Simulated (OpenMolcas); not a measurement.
**Multiconfigurational calculation for Co⁴⁺**

- system: Co⁴⁺, among 6 point charges of −2 e at 1.71 Å, tetragonal octahedron (D4h), axial distortion 0.91, whose field is part of the energies.
- method: state-averaged SS-CASPT2, IPEA shift 0.25, imaginary shift 0.1 hartree, closed shells 3s 3p correlated, active space 5 electrons in the shell 3d, basis ANO-RCC-VDZP, DKH2 scalar Hamiltonian, spin-orbit coupling by RASSI with atomic mean-field integrals (OpenMolcas)

### Input file
```
&GATEWAY
Coord
1

Co 0.0 0.0 0.0
Basis=ANO-RCC-VDZP
Group=XYZ
NoMove
AngMom=0.0 0.0 0.0
AMFI
XField
3 Angstrom 0
1.710000 0.000000 0.000000 -2.000000
0.000000 1.710000 0.000000 -2.000000
0.000000 0.000000 1.556100 -2.000000
&SEWARD
&RASSCF
FileOrb=start.orb
Symmetry=1
Spin=6
nActEl=5 0 0
Inactive=3 6
Ras2=5 0
CIRoot=1 1 1
SDav=1
CIMx=300
Iter=120 100
PrWF=0.3
OrbListing=Nothing
MaxOrb=0
>>> COPY $Project.JobIph JOB001
&RASSCF
FileOrb=start.orb
Symmetry=1
Spin=4
nActEl=5 0 0
Inactive=3 6
Ras2=5 0
CIRoot=24 24 1
SDav=24
CIMx=300
Iter=120 100
PrWF=0.3
OrbListing=Nothing
MaxOrb=0
>>> COPY $Project.JobIph JOB002
&RASSCF
FileOrb=start.orb
Symmetry=1
Spin=2
nActEl=5 0 0
Inactive=3 6
Ras2=5 0
CIRoot=75 75 1
SDav=75
CIMx=300
Iter=120 100
PrWF=0.3
OrbListing=Nothing
MaxOrb=0
>>> COPY $Project.JobIph JOB003
&RASSI
NrOfJobIphs=3 1 24 75
1
1 2 3 4 5 6 7 8 9 10 11 12 13 14 15 16 17 18 19 20 21 22 23 24
1 2 3 4 5 6 7 8 9 10 11 12 13 14 15 16 17 18 19 20 21 22 23 24 25 26 27
28 29 30 31 32 33 34 35 36 37 38 39 40 41 42 43 44 45 46 47 48 49 50 51
52 53 54 55 56 57 58 59 60 61 62 63 64 65 66 67 68 69 70 71 72 73 74 75
IphNames
JOB001
JOB002
JOB003
EJob
SpinOrbit
DIPRint=1.0
SOCoupling=1000.0
Subsets=2
Property=9
'ANGMOM' 1 'ANGMOM' 2 'ANGMOM' 3 'MLTPL  1' 1 'MLTPL  1' 2 'MLTPL  1' 3
'AMFI' 1 'AMFI' 2 'AMFI' 3
SOProperty=3
'ANGMOM' 1 'ANGMOM' 2 'ANGMOM' 3
>>> COPY JOB001 $Project.JobIph
&CASPT2
Multistate=1 1
Frozen=2 3
IPEA=0.25
Imaginary=0.1
MaxIter=60
WThr=0.0 0.3 0.05
PrWF=0.5
NoMix
>>> COPY JOB002 $Project.JobIph
&CASPT2
Multistate=24 1 2 3 4 5 6 7 8 9 10 11 12 13 14 15 16 17 18 19 20 21 22
23 24
NoMult
Frozen=2 3
IPEA=0.25
Imaginary=0.1
MaxIter=60
WThr=0.0 0.3 0.05
PrWF=0.5
NoMix
>>> COPY JOB003 $Project.JobIph
&CASPT2
Multistate=75 1 2 3 4 5 6 7 8 9 10 11 12 13 14 15 16 17 18 19 20 21 22
23 24 25 26 27 28 29 30 31 32 33 34 35 36 37 38 39 40 41 42 43 44 45 46
47 48 49 50 51 52 53 54 55 56 57 58 59 60 61 62 63 64 65 66 67 68 69 70
71 72 73 74 75
NoMult
Frozen=2 3
IPEA=0.25
Imaginary=0.1
MaxIter=60
WThr=0.0 0.3 0.05
PrWF=0.5
NoMix
```

The file start.orb holds starting orbitals from an earlier step. A driver script formed the levels outside the program, from RASSI's spin-orbit matrix and the CASPT2 energies (for multi-state variants, the effective Hamiltonian), averaged over the components of each term or state. The log and the time are those of the CASPT2 step.

Hardware: 1 CPU thread, shared host.

### Log (extracts)
```
--- CASPT2 ---
Orbital specifications:
      -----------------------

      Symmetry species                           1   2
                                                ag  au
      Frozen orbitals                            2   3
      Inactive orbitals                          1   3
      Active orbitals                            5   0
      Secondary orbitals                         7  13
      Deleted orbitals                           0   0
      Number of basis functions                 15  19
Type of calculation                        SS-CASPT2
      Fock operator                              state-specific
      IPEA shift                                 0.25
      Real shift                                 0.00
      Imaginary shift                            0.10
      The input orbitals will be transformed to quasi-canonical
Reference energy:       -1403.3859368000
      E2 (Non-variational):      -0.2507911535
      Shift correction:          -0.0000484974
      E2 (Variational):          -0.2508396509
      Total energy:           -1403.6367764508
      Residual norm:              0.0000001832
      Reference weight:           0.96801
      Contributions to the CASPT2 correlation energy
      Active & Virtual Only:         -0.0462994382
      One Inactive Excited:          -0.1321347864
      Two Inactive Excited:          -0.0723569289
::    CASPT2 Root  1     Total energy:  -1403.63677645
--- CASPT2 ---
Orbital specifications:
      -----------------------

      Symmetry species                           1   2
                                                ag  au
      Frozen orbitals                            2   3
      Inactive orbitals                          1   3
      Active orbitals                            5   0
      Secondary orbitals                         7  13
      Deleted orbitals                           0   0
      Number of basis functions                 15  19
Type of calculation                        SS-CASPT2
      Fock operator                              state-specific
      IPEA shift                                 0.25
      Real shift                                 0.00
      Imaginary shift                            0.10
      The input orbitals will be transformed to quasi-canonical
Reference energy:       -1403.2072526998
      E2 (Non-variational):      -0.2612828544
      Shift correction:          -0.0000593098
      E2 (Variational):          -0.2613421642
      Total energy:           -1403.4685948639
      Residual norm:              0.0000000733
      Reference weight:           0.96617
      Contributions to the CASPT2 correlation energy
      Active & Virtual Only:         -0.0509084310
      One Inactive Excited:          -0.1351117004
      Two Inactive Excited:          -0.0752627230
Reference energy:       -1403.2072526998
      E2 (Non-variational):      -0.2612828504
      Shift correction:          -0.0000593096
      E2 (Variational):          -0.2613421600
      Total energy:           -1403.4685948598
      Residual norm:              0.0000000733
      Reference weight:           0.96617
      Contributions to the CASPT2 correlation energy
      Active & Virtual Only:         -0.0509084259
      One Inactive Excited:          -0.1351116988
      Two Inactive Excited:          -0.0752627256
::    CASPT2 Root  1     Total energy:  -1403.46859486
::    CASPT2 Root  2     Total energy:  -1403.46859486
::    CASPT2 Root  3     Total energy:  -1403.46529027
::    CASPT2 Root  4     Total energy:  -1403.46322116
::    CASPT2 Root  5     Total energy:  -1403.45749154
::    CASPT2 Root  6     Total energy:  -1403.45749154
::    CASPT2 Root  7     Total energy:  -1403.45627366
::    CASPT2 Root  8     Total energy:  -1403.45566550
::    CASPT2 Root  9     Total energy:  -1403.45355328
::    CASPT2 Root 10     Total energy:  -1403.42648055
::    CASPT2 Root 11     Total energy:  -1403.42648055
::    CASPT2 Root 12     Total energy:  -1403.42861209
::    CASPT2 Root 13     Total energy:  -1403.42125613
::    CASPT2 Root 14     Total energy:  -1403.41990351
::    CASPT2 Root 15     Total energy:  -1403.41885785
::    CASPT2 Root 16     Total energy:  -1403.41243008
::    CASPT2 Root 17     Total energy:  -1403.41243008
::    CASPT2 Root 18     Total energy:  -1403.34139489
::    CASPT2 Root 19     Total energy:  -1403.34056943
::    CASPT2 Root 20     Total energy:  -1403.34056943
::    CASPT2 Root 21     Total energy:  -1403.33391910
::    CASPT2 Root 22     Total energy:  -1403.33391910
::    CASPT2 Root 23     Total energy:  -1403.32869138
::    CASPT2 Root 24     Total energy:  -1403.31552344
--- CASPT2 ---
Orbital specifications:
      -----------------------

      Symmetry species                           1   2
                                                ag  au
      Frozen orbitals                            2   3
      Inactive orbitals                          1   3
      Active orbitals                            5   0
      Secondary orbitals                         7  13
      Deleted orbitals                           0   0
      Number of basis functions                 15  19
Type of calculation                        SS-CASPT2
      Fock operator                              state-specific
      IPEA shift                                 0.25
      Real shift                                 0.00
      Imaginary shift                            0.10
      The input orbitals will be transformed to quasi-canonical
Reference energy:       -1403.1304613320
      E2 (Non-variational):      -0.2612517585
      Shift correction:          -0.0000570476
      E2 (Variational):          -0.2613088062
      Total energy:           -1403.3917701382
      Residual norm:              0.0000009329
      Reference weight:           0.96619
      Contributions to the CASPT2 correlation energy
      Active & Virtual Only:         -0.0498862813
      One Inactive Excited:          -0.1417914582
      Two Inactive Excited:          -0.0695740190
Reference energy:       -1403.1304613320
      E2 (Non-variational):      -0.2612517626
      Shift correction:          -0.0000570471
      E2 (Variational):          -0.2613088096
      Total energy:           -1403.3917701416
      Residual norm:              0.0000009329
      Reference weight:           0.96619
      Contributions to the CASPT2 correlation energy
      Active & Virtual Only:         -0.0498862835
      One Inactive Excited:          -0.1417914601
      Two Inactive Excited:          -0.0695740190
::    CASPT2 Root  1     Total energy:  -1403.39177014
::    CASPT2 Root  2     Total energy:  -1403.39177014
::    CASPT2 Root  3     Total energy:  -1403.38779612
::    CASPT2 Root  4     Total energy:  -1403.38440918
::    CASPT2 Root  5     Total energy:  -1403.38156721
::    CASPT2 Root  6     Total energy:  -1403.38156721
::    CASPT2 Root  7     Total energy:  -1403.37959560
::    CASPT2 Root  8     Total energy:  -1403.37954916
::    CASPT2 Root  9     Total energy:  -1403.37954916
::    CASPT2 Root 10     Total energy:  -1403.37835384
::    CASPT2 Root 11     Total energy:  -1403.37683835
::    CASPT2 Root 12     Total energy:  -1403.37485625
::    CASPT2 Root 13     Total energy:  -1403.37112333
::    CASPT2 Root 14     Total energy:  -1403.36921687
::    CASPT2 Root 15     Total energy:  -1403.36921687
::    CASPT2 Root 16     Total energy:  -1403.36556797
::    CASPT2 Root 17     Total energy:  -1403.36297356
::    CASPT2 Root 18     Total energy:  -1403.36019988
::    CASPT2 Root 19     Total energy:  -1403.35725922
::    CASPT2 Root 20     Total energy:  -1403.34873056
::    CASPT2 Root 21     Total energy:  -1403.34873056
::    CASPT2 Root 22     Total energy:  -1403.34577645
::    CASPT2 Root 23     Total energy:  -1403.33860140
::    CASPT2 Root 24     Total energy:  -1403.33860140
::    CASPT2 Root 25     Total energy:  -1403.33519506
::    CASPT2 Root 26     Total energy:  -1403.33232455
::    CASPT2 Root 27     Total energy:  -1403.32990781
::    CASPT2 Root 28     Total energy:  -1403.32252621
::    CASPT2 Root 29     Total energy:  -1403.32252621
::    CASPT2 Root 30     Total energy:  -1403.31650577
```

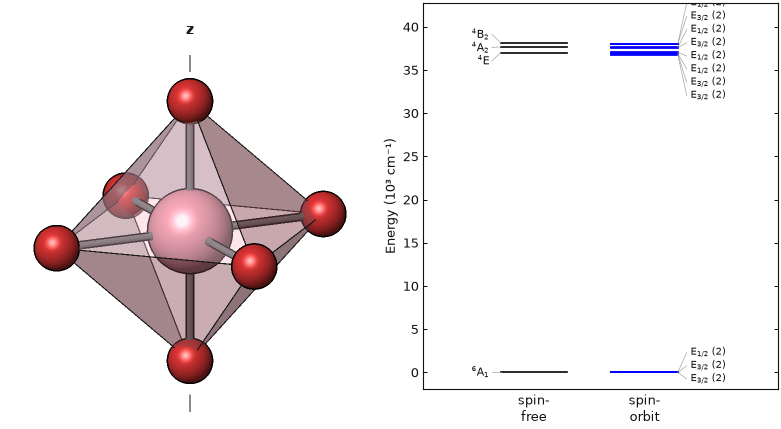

**Figure 1.** Co⁴⁺ (3d⁵) among 6 point charges of −2 e at 1.71 Å, arranged as: tetragonal octahedron (D4h), axial distortion 0.91, with its levels. Labels give the representation in O, Td, D4 or D3 as the site allows (double group for half-integer spin) where it could be assigned and, in brackets, the degeneracy; spin-free states, where drawn, share the zero of the spin-orbit levels. The ground level is E₃/₂, a Kramers doublet, 100 % from states of spin multiplicity 6. Its principal g values are 0.00, 0.00 and 10.01, easy-axis. The next level lies at 0.58 cm⁻¹ (E₃/₂). The lowest spin-free state is ⁶A₁, from the free-ion S term.

### Key numbers

| quantity | value |
| --- | --- |
| outcome | converged |
| energy of the lowest spin-free term | −1403.63678 hartree |
| energy of the lowest spin-orbit level | −1403.63703 hartree |
| CASPT2 correlation energy | −0.2508 hartree |
| largest spread among components of a term | 0.0 cm⁻¹ |
| lowest reference weight | 0.956 |
| wall time | 4.5 s |

### Remarks

Limits: point charges lack covalency, field too small at true ligand charges; small active space favours high spin, ground spin may be wrong.
